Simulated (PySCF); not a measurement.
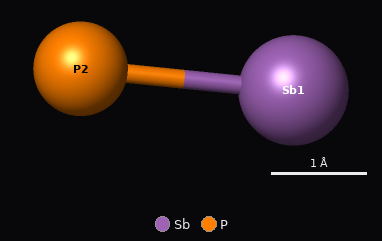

Fig. 1: The structure (ball-and-stick view, seen at a tilt; atoms are numbered from 1 in the order of the input). Sticks mark near contacts. Bond lengths as drawn: P–Sb 2.28 Å.

# Run report: SbP (charge −1), single-point calculation

- system: SbP, charge −1, multiplicity 2
- method: UKS-b3lyp/lanl2dz (PySCF 2.14.0)

Some settings of this run were made unusual or wrong on purpose.

## Input file
```python
from pyscf import gto, dft

mol = gto.M(
    atom='Sb 0 0 0; P 0 0 2.277',
    basis='lanl2dz',
    ecp={'Sb': 'lanl2dz', 'P': 'lanl2dz'},
    charge=-1,
    spin=1,
    verbose=4,
)
mf = dft.UKS(mol, xc='b3lyp')
mf.grids.atom_grid = (20, 50)
mf.kernel()
mf.mulliken_pop()
mf.dip_moment()
print('orbital energies (hartree):', [e[max(0, n-3):n+3].round(4) for e, n in zip(mf.mo_energy, mol.nelec)])
```

Run on 1 CPU thread, shared host.

Command:
```bash
OMP_NUM_THREADS=1 python input.py
```

## Log
```
PySCF version 2.14.0

[INPUT] verbose = 4
[INPUT] num. atoms = 2
[INPUT] num. electrons = 11
[INPUT] charge = -1
[INPUT] spin (= nelec alpha-beta = 2S) = 1
[INPUT] symmetry False subgroup None
[INPUT] Mole.unit = angstrom
[INPUT] Symbol           X                Y                Z      unit          X                Y                Z       unit  Magmom
[INPUT]  1 Sb     0.000000000000   0.000000000000   0.000000000000 AA    0.000000000000   0.000000000000   0.000000000000 Bohr   0.0
[INPUT]  2 P      0.000000000000   0.000000000000   2.277000000000 AA    0.000000000000   0.000000000000   4.302906385635 Bohr   0.0

nuclear repulsion = 5.81002647035573
number of shells = 8
number of NR pGTOs = 24
number of NR cGTOs = 16
basis = lanl2dz
ecp = {'Sb': 'lanl2dz', 'P': 'lanl2dz'}

******** <class 'pyscf.dft.uks.UKS'> ********
method = UKS
initial guess = minao
damping factor = 0
level_shift factor = 0
DIIS = <class 'pyscf.scf.diis.CDIIS'>
diis_start_cycle = 1
diis_space = 8
diis_damp = 0
SCF conv_tol = 1e-09
SCF conv_tol_grad = None
SCF max_cycles = 50
direct_scf = True
direct_scf_tol = 1e-13
number electrons alpha = 6  beta = 5
XC library pyscf.dft.libxc version 7.0.0
    S. Lehtola, C. Steigemann, M. J.T. Oliveira, and M. A.L. Marques.,  SoftwareX 7, 1–5 (2018)
XC functionals = b3lyp
    P. J. Stephens, F. J. Devlin, C. F. Chabalowski, and M. J. Frisch.,  J. Phys. Chem. 98, 11623 (1994)
radial grids:
    Treutler-Ahlrichs [JCP 102, 346 (1995); DOI:10.1063/1.469408] (M4) radial grids

becke partition: Becke, JCP 88, 2547 (1988); DOI:10.1063/1.454033
pruning grids: <function nwchem_prune>
grids dens level: 3
symmetrized grids: False
atomic radii adjust function: <function treutler_atomic_radii_adjust>
User specified grid scheme (20, 50)
small_rho_cutoff = 0
Set gradient conv threshold to 3.16228e-05
tot grids = 2504
init E= -4.82898883454694

WARN: alpha nocc = 6  HOMO 0.0371833658883027 >= LUMO 0.0371833658883027

  beta  nocc = 5  HOMO = -0.0554831327738949  LUMO = 0.0371833658883025

WARN: HOMO 0.0371833658883027 >= LUMO 0.0371833658883025

cycle= 1 E= -11.7842656459044  delta_E= -6.96  |g|= 0.337  |ddm|= 2.99
  alpha nocc = 6  HOMO = 0.0434854142016513  LUMO = 0.087680137977828
  beta  nocc = 5  HOMO = -0.102352513723095  LUMO = 0.0717117309480599
  HOMO = 0.0434854142017  LUMO = 0.0717117309481  gap/eV = 0.76808
cycle= 2 E= -11.4160667333002  delta_E= 0.368  |g|= 0.652  |ddm|= 1.42
  alpha nocc = 6  HOMO = 0.0392274901953207  LUMO = 0.109024483455525
  beta  nocc = 5  HOMO = -0.032741684697317  LUMO = 0.0887219739799491
  HOMO = 0.0392274901953  LUMO = 0.0887219739799  gap/eV = 1.34681
cycle= 3 E= -11.8893269666106  delta_E= -0.473  |g|= 0.137  |ddm|= 1.02
  alpha nocc = 6  HOMO = 0.0581505791154456  LUMO = 0.129655871197206
  beta  nocc = 5  HOMO = -0.0083391260832168  LUMO = 0.108965982226782
  HOMO = 0.0581505791154  LUMO = 0.108965982227  gap/eV = 1.38276
cycle= 4 E= -11.9100765028867  delta_E= -0.0207  |g|= 0.0118  |ddm|= 0.213
  alpha nocc = 6  HOMO = 0.0567559431429072  LUMO = 0.130657124695953
  beta  nocc = 5  HOMO = -0.0107082665853733  LUMO = 0.10944042951537
  HOMO = 0.0567559431429  LUMO = 0.109440429515  gap/eV = 1.43362
cycle= 5 E= -11.9102529215281  delta_E= -0.000176  |g|= 0.00211  |ddm|= 0.0238
  alpha nocc = 6  HOMO = 0.0566375006350241  LUMO = 0.130679416404516
  beta  nocc = 5  HOMO = -0.0108348474426059  LUMO = 0.109430044018299
  HOMO = 0.056637500635  LUMO = 0.109430044018  gap/eV = 1.43656
cycle= 6 E= -11.9102608504728  delta_E= -7.93e-06  |g|= 0.000465  |ddm|= 0.00492
  alpha nocc = 6  HOMO = 0.0566066733253731  LUMO = 0.130719040045786
  beta  nocc = 5  HOMO = -0.0107914087354553  LUMO = 0.109468668917767
  HOMO = 0.0566066733254  LUMO = 0.109468668918  gap/eV = 1.43845
cycle= 7 E= -11.9102635354298  delta_E= -2.68e-06  |g|= 0.000311  |ddm|= 0.00348
  alpha nocc = 6  HOMO = 0.0565980056166562  LUMO = 0.130737925512175
  beta  nocc = 5  HOMO = -0.0107898346300577  LUMO = 0.109532134109946
  HOMO = 0.0565980056167  LUMO = 0.10953213411  gap/eV = 1.44041
cycle= 8 E= -11.9102660004609  delta_E= -2.47e-06  |g|= 0.000108  |ddm|= 0.00577
  alpha nocc = 6  HOMO = 0.0566020632790113  LUMO = 0.130743209519761
  beta  nocc = 5  HOMO = -0.0107917904539039  LUMO = 0.109570996776274
  HOMO = 0.056602063279  LUMO = 0.109570996776  gap/eV = 1.44136
cycle= 9 E= -11.9102663474058  delta_E= -3.47e-07  |g|= 4.44e-05  |ddm|= 0.00271
  alpha nocc = 6  HOMO = 0.0566020484852329  LUMO = 0.130742721938051
  beta  nocc = 5  HOMO = -0.010791578623262  LUMO = 0.109578701896672
  HOMO = 0.0566020484852  LUMO = 0.109578701897  gap/eV = 1.44157
cycle= 10 E= -11.9102663580363  delta_E= -1.06e-08  |g|= 9.75e-06  |ddm|= 0.000421
  alpha nocc = 6  HOMO = 0.0566014785225282  LUMO = 0.130742263460259
  beta  nocc = 5  HOMO = -0.0107917691113651  LUMO = 0.109578997487372
  HOMO = 0.0566014785225  LUMO = 0.109578997487  gap/eV = 1.44159
cycle= 11 E= -11.9102663585358  delta_E= -5e-10  |g|= 2.92e-06  |ddm|= 8.84e-05
  alpha nocc = 6  HOMO = 0.056601526465147  LUMO = 0.130742295660649
  beta  nocc = 5  HOMO = -0.010791714635857  LUMO = 0.109579051953564
  HOMO = 0.0566015264651  LUMO = 0.109579051954  gap/eV = 1.44159
```

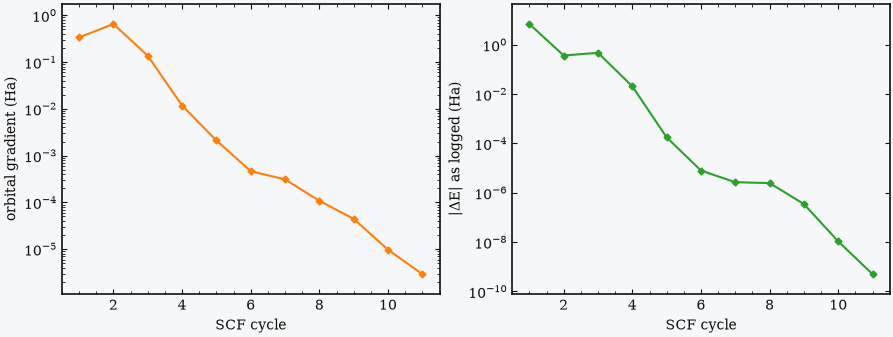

Fig. 2: Convergence of the self-consistent field: orbital gradient and size of the energy change against the SCF cycle. The residual falls almost steadily, with no more than small rises.

```
Extra cycle  E= -11.9102663588533  delta_E= -3.17e-10  |g|= 3.16e-06  |ddm|= 7.27e-05
converged SCF energy = -11.9102663588533  <S^2> = 0.75234006  2S+1 = 2.0023387
 ** Mulliken pop       alpha | beta **
pop of  0 Sb 5s        0.26006 | 0.25852
pop of  0 Sb 6s        0.70410 | 0.69822
pop of  0 Sb 5px       0.38380 | 0.21831
pop of  0 Sb 5py       0.24540 | 0.21924
pop of  0 Sb 5pz       0.32051 | 0.32643
pop of  0 Sb 6px       0.52450 | 0.31402
pop of  0 Sb 6py       0.33188 | 0.30397
pop of  0 Sb 6pz       0.15899 | 0.16994
pop of  1 P 3s        0.46761 | 0.46355
pop of  1 P 4s        0.50488 | 0.50021
pop of  1 P 3px       0.37059 | 0.17188
pop of  1 P 3py       0.23719 | 0.17826
pop of  1 P 3pz       0.29813 | 0.29259
pop of  1 P 4px       0.53886 | 0.29579
pop of  1 P 4py       0.36779 | 0.29853
pop of  1 P 4pz       0.28572 | 0.29054
In total             6.00000 | 5.00000
 ** Mulliken atomic charges   ( Nelec_alpha | Nelec_beta ) **
charge of  0Sb =     -0.43788  (     2.92923      2.50865 )
charge of  1P =     -0.56212  (     3.07077      2.49135 )

WARN: System has nonzero charge -1; the dipole moment is origin-dependent.
Location of origin: [0. 0. 0.]

Dipole moment(X, Y, Z, Debye):  0.00000,  0.00000, -5.63939
orbital energies (hartree): [array([-0.0443, -0.0373,  0.0566,  0.102 ,  0.217 ,  0.4877]), array([-0.0363, -0.0312, -0.0108,  0.1096,  0.1307,  0.2239])]
```

## What the run reported

```tsv
quantity	value
outcome	converged
SCF energy	−11.910266 hartree
⟨S²⟩	0.752
wall time	1.2 s
```

Some settings of this run were drawn to be unusual or wrong. It converged; results that depend on the unusual settings are not reference values.

Hardware: one thread of Intel Xeon Platinum 8488C. The machine was shared with other jobs.
